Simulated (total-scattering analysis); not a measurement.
# Thermal motion in spinel NiAl₂O₄

448 atoms of spinel NiAl₂O₄ were heated step by step at zero pressure. The method: classical molecular dynamics, Morse and Coulomb pair potential with partial charges (Pedone, Malavasi, Menziani, Cormack and Segre, J. Phys. Chem. B 110, 11780 (2006)). On the left stands the X-ray G(r) at four temperatures, each an average over 5.2 ps, on the right the mean square displacement along one direction. The run at 2120 K is left out, neither a sound crystal nor a full liquid.

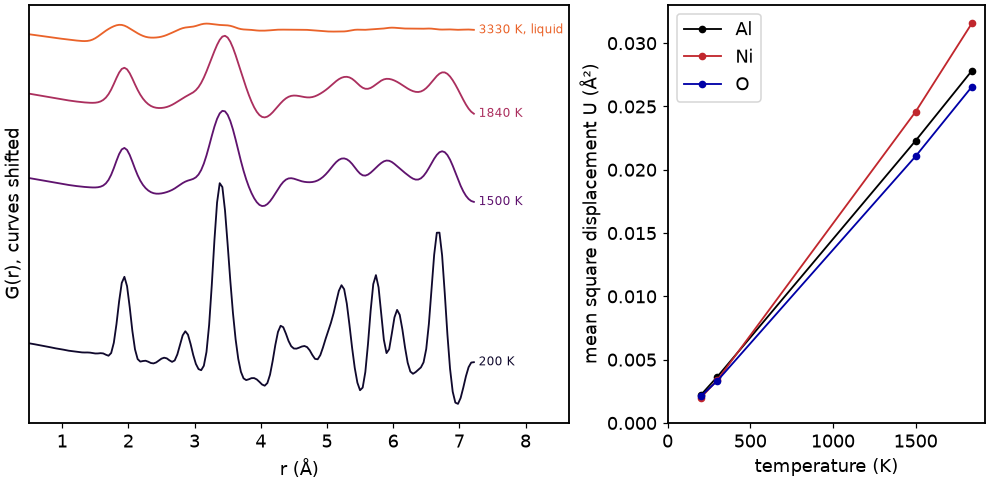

The peaks of G(r) are the distances between atoms; small ripples between them can come from the limited range of Q. Heating makes them wider and lower, since every atom swings further: U of O grows from 0.0021 Å² at 200 K to 0.027 Å² at 1840 K. Over that range T rises 9.2-fold and U between 12.7-fold (O) and 16.0-fold (Ni), more than in proportion, since the vibrations aren't quite harmonic. The motion is classical, so U goes to zero with the temperature; real atoms keep their zero-point motion. The crystal still holds at 1840 K, and the run at 3330 K is liquid. A periodic crystal has no surface where melting could begin and overheats, so these runs only say that the potential's melting point lies below 3330 K.

Values given without a source come from calculations.

The run (LAMMPS, dynamics of 58137 steps in all, Al2NiO4, 448 atoms) took 86 s on 1 thread of AMD EPYC 9R45 (Zen 5), shared host.
